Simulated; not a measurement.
# Single-point calculation, with input and output: LaAg (charge −0.2)

LaAg (Pm-3m, 2 atoms in the cell, total charge −0.2), computed with DFT PBE, scalar-relativistic, plane waves, PAW, no spin polarisation.

The structure derives from an entry of the Crystallography Open Database. Figures and captions count atoms from 1; the log counts them from 0 in places.

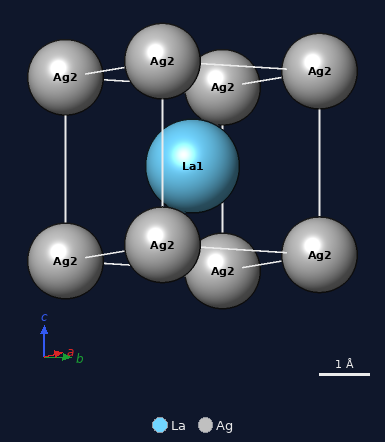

**Figure 1.** The input geometry (spheres-only view of the cell of the calculation, seen at an oblique angle; atoms are numbered from 1 in the order of the input).

The input:
```yaml
crystal:
  lattice:
    - [3.76, 0.0, 0.0]
    - [0.0, 3.76, 0.0]
    - [0.0, 0.0, 3.76]
  atoms:
    - { symbol: La, position: [0.5, 0.5, 0.5] }
    - { symbol: Ag, position: [0.0, 0.0, 0.0] }
total_charge: -0.2
basis:
  ecutwfc: 420
  fft_grid_basis: typed
kpoints:
  mp_grid: { grid: [10, 10, 10] }
hamiltonian:
  xc: pbe
scf:
  occupations: { method: gaussian, width: 0.05 }
output:
  forces: true
  stress: true
  eigenvalues: true
  bader: true
  write_density: true
  volumetric_format: npy
```

Machine: 1 thread of Intel Xeon @ 2.50GHz (Skylake/Cascade Lake), 128 GiB of memory available, shared host.

Launch command:
```bash
dft run input.yaml --threads 1 --pin off --max-ram 2560MiB --backend cpu --events-out ev --progress --plain --runs-dir out
```

What the program printed:
```
Engine: dft, x86_64-unknown-linux-gnu
Pseudopotentials: kind: paw
Pseudopotential: La, paw, valence charge 11, recommended cutoff 420 eV (normal), La.paw
Pseudopotential: Ag, paw, valence charge 19, recommended cutoff 420 eV (normal), Ag.paw
Functional definition: PBE
  parameter kappa = 0.804
  parameter beta = 0.06672455060314922
  exchange = pbe_x(kappa = kappa, mu = beta*pi^2/3)
  correlation = pbe_c(beta = beta)
Crystal: 2 atoms, lattice volume = 53.157 Å³
Basis set: ecut = 420 eV, 1021 PW (Γ), exchange–correlation on 54×54×54 points (8 copies of the dense FFT grid, shifted against one another)
Bands: 20, of which v1, the nominal top of the filled ones, is band 15 counted from 1 (14 counted from 0)
Symmetry: 48 space group operations
Space group: Pm-3m (ITA 221), of the structure as read, at distance tolerance 3.8e-5 Å
k-points: 56 of 1000
Non-local potential: La, projectors of the file, l = 0: 3, l = 1: 2, l = 2: 2, l = 3: 3
Non-local potential: Ag, projectors of the file, l = 0: 3, l = 1: 2, l = 2: 2, l = 3: 1
PAW form: soft (Blöchl's): semilocal exchange-correlation on the pseudo side does not see the compensation charge
PAW one-centre angular grid: La, 590 points (default); XC on 64 Gauss nodes
PAW one-centre angular grid: Ag, 590 points (default); XC on 64 Gauss nodes
Initial density: superposition of atomic densities (neutral atoms scaled as one to the charged cell's electrons: chi_scale 0, normalization atom), corrected by the library's trained network
Initial wavefunctions: pseudopotential atomic-orbital guess
Functional: x = pbe(κ = 0.804, μ = 0.2195149727645171), c = pbe(β = 0.06672455060314922)
SCF iter   1: F=—  HF=-13838.678872 eV  |F-HF|=—  |Δ(HF+E_count)|=         —  Δρ=4.17e-2  dr2=1.14e0  ethr=1.77e-3  ⟨swp⟩=3.4  Hψ=4195  notcnv=0
preconditioner: auto → Kerker (q_TF=auto, 2.483 Å⁻¹)  [metal: Δε(μ)=0.016 eV  Ē_g=8.593 eV  σ=0.050 eV  W_gap=0.17  n_scr=18 (ndim 8)  ℏωp=22.9 eV  f_vac=0.000  D(μ)=3.14/eV (n_scr^D=26)]
SCF iter   2: F=—  HF=-13838.433171 eV  |F-HF|=—  |Δ(HF+E_count)|=   2.46e-1  Δρ=6.44e-3  dr2=1.37e-2  ethr=1.77e-3  ⟨swp⟩=2.6  Hψ=2618  notcnv=0  defer=31
SCF iter   3: F=—  HF=-13838.435050 eV  |F-HF|=—  |Δ(HF+E_count)|=   1.88e-3  Δρ=3.30e-3  dr2=5.25e-3  ethr=4.52e-5  ⟨swp⟩=2.0  Hψ=2416  notcnv=0  defer=31
SCF iter   4: F=—  HF=-13838.436677 eV  |F-HF|=—  |Δ(HF+E_count)|=   1.63e-3  Δρ=6.48e-4  dr2=1.60e-4  ethr=1.74e-5  ⟨swp⟩=2.0  Hψ=2180  notcnv=0  defer=31
SCF iter   5: F=—  HF=-13838.436699 eV  |F-HF|=—  |Δ(HF+E_count)|=   2.25e-5  Δρ=1.71e-4  dr2=1.64e-5  ethr=5.29e-7  ⟨swp⟩=2.6  Hψ=1940  notcnv=0  defer=31
SCF iter   6: F=—  HF=-13838.436716 eV  |F-HF|=—  |Δ(HF+E_count)|=   1.74e-5  Δρ=3.51e-5  dr2=9.07e-7  ethr=5.45e-8  ⟨swp⟩=2.0  Hψ=1423  notcnv=0  defer=31
SCF iter   7: F=-13838.436717 eV  HF=-13838.436717 eV  |F-HF|=2.20e-9  |Δ(HF+E_count)|=   1.27e-7  Δρ=6.70e-6  dr2=2.66e-8  ethr=3.31e-10  ⟨swp⟩=8.5  Hψ=5407  notcnv=0
SCF 1 converged in 7 iterations: F = -13838.436717 eV  dr2 = 2.66e-8
  greatest PAW one-centre occupation: 1.001 electrons in one spin orbital (limit 2), on the Ag atom at site 1 (counted from 0), in its partial waves of l = 0
SCF converged after 7 iterations
Free energy (F): -13838.436717 eV
Harris-Foulkes:  -13838.436717 eV  (|F-HF|=2.20e-9)
Internal energy: -13838.434729 eV  (E = F + TS)
E sigma→0 (E₀):  -13838.435723 eV
Entropy (-TS):   -0.001987 eV (-0.994 meV/atom)
Fermi energy:    13.552433 eV
--- Per-component energies (eV) ---
  E_band       = -334.353056
  E_kinetic    = 723.295090
  E_local      = -3289.675604  (includes V_loc(G=0)·N_el)
  E_nonlocal   = 173.986353
  E_hartree    = 1458.954834
  E_xc         = -326.885624
  E_vxc        = -385.952544  (∫ρ·V_xc dr)
  E_paw        = -9317.535132  (= ΣΔE_a)
  E_vpaw       = -473.921506  (= ΣTr[D̂ρ^β])
  E_aug_tail   = 0.000308  (compensation charges beyond the density's cutoff)
  E_ewald      = -3260.574955
  E_smearing   = -0.001987  (= −TS)
  E_closure    = -0.000000  (closes the sum)
  E_deformation_potential = -4.056186  (in the stress; not in F)
  Σ components = -13838.436717   (vs F -13838.436717, Δ=0.00e0)
--- Forces (eV/Å), atoms counted from 1 ---
  atom   1  La     0.00000000     0.00000000     0.00000000
  atom   2  Ag     0.00000000     0.00000000    -0.00000000
  max |Σ_I F_I| component: 2.17e-30 eV/Å
--- Stress (GPa, compression-positive) ---
        0.734512       0.000000       0.000000
        0.000000       0.734512       0.000000
        0.000000       0.000000       0.734512
  P = ⅓ Tr σ = 0.7345 GPa (7.345 kbar)
--- Band table (eV; the first three rows and the last of 56) ---
  k-point 0: bands = ["-78.9490", "-42.4008", "-42.4008", "-42.4008", "-19.5063", "-2.8827", "-2.8827", "-2.8827", "8.1116", "8.1116", "8.1796", "8.7808", "8.7808", "8.7808", "13.6594", "13.6594", "15.1412", "15.1412", "15.1412", "15.1626"]
  k-point 1: bands = ["-78.9490", "-42.4011", "-42.4008", "-42.4008", "-19.4999", "-2.9678", "-2.8771", "-2.8771", "8.1341", "8.1791", "8.3537", "8.7784", "8.7784", "8.7859", "13.6319", "13.7416", "15.0809", "15.1364", "15.1364", "15.1575"]
  k-point 2: bands = ["-78.9490", "-42.4017", "-42.4007", "-42.4007", "-19.4832", "-3.1821", "-2.8624", "-2.8624", "8.1944", "8.3551", "8.7733", "8.7733", "8.7993", "8.8355", "13.5570", "13.8503", "14.9246", "15.1134", "15.1134", "15.1445"]
  k-point 55: bands = ["-78.9488", "-42.4031", "-42.4031", "-42.4031", "-19.3149", "-3.4608", "-3.4608", "-3.4608", "8.7256", "8.7256", "8.7256", "9.1844", "9.1844", "11.7181", "11.7181", "11.7181", "13.5977", "15.1983", "15.1983", "15.1983"]
--- Bader charges: 2 sites ---
  site symbol  charge [e]  shift [e]
     0     La      1.0778     0.0000
     1     Ag     -1.2778     0.0000
  estimated error of the sums over rays = 2.4e-4 e
```

Results in brief:

```json
{"quantity": "outcome", "value": "converged"}
{"quantity": "space group (tolerance 0.01 Å)", "value": "Pm-3m (221)"}
{"quantity": "electrons treated", "value": "30.200"}
{"quantity": "free energy", "value": "−13838.4367 eV"}
{"quantity": "Fermi energy", "value": "13.552 eV"}
{"quantity": "gap on the k-point mesh", "value": "none (metallic)"}
{"quantity": "pressure", "value": "0.73 GPa"}
{"quantity": "largest force (length of the vector)", "value": "under 0.001 eV/Å"}
{"quantity": "wall time", "value": "17 s"}
{"quantity": "peak memory", "value": "0.42 GiB"}
```
